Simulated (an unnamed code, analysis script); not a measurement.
# Energy of LaRu₃Si₂ against its magnetic moment

LaRu₃Si₂ (space group P6₃/m, No. 176), a = 5.676 Å and c = 7.120 Å. The total spin moment was held at a series of values (the cell holds 12 atoms), calculated in the unnamed code with the PBE functional (a plane-wave cutoff of 420 eV and 8 × 8 × 6 k-points). The second plot shows the slope dE/dM, which is the magnetic field needed to hold each moment. Energies count from the state without a moment.

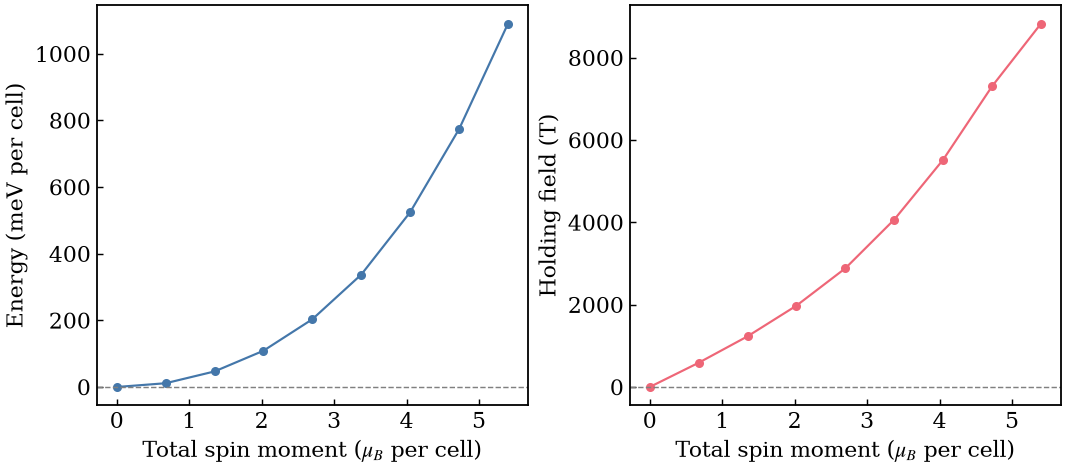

Any uniform moment costs energy: at this level the crystal isn't a ferromagnet. A moment of 0.68 μB per cell costs 11 meV and takes a field of about 590 T to hold. Only uniform moments are compared here; antiferromagnetic orders would need separate runs.

Wall times in the study that this comes from, which may hold more runs than are used here (unnamed code, SCF, LaSi2Ru3, 12 atoms, k-mesh 8×8×6, cutoff 420 eV), on shared hosts:

| level | hardware | runs | wall time |
| --- | --- | --- | --- |
| PBE, spin-polarised | 4 threads of Arm Neoverse V2 | 1 | 36 s |
| PBE | 2 threads of Arm Neoverse V2 | 2 | 15 to 16 s each |
| PBE, spin-polarised | 2 threads of Arm Neoverse V2 | 12 | 68 to 73 s each |
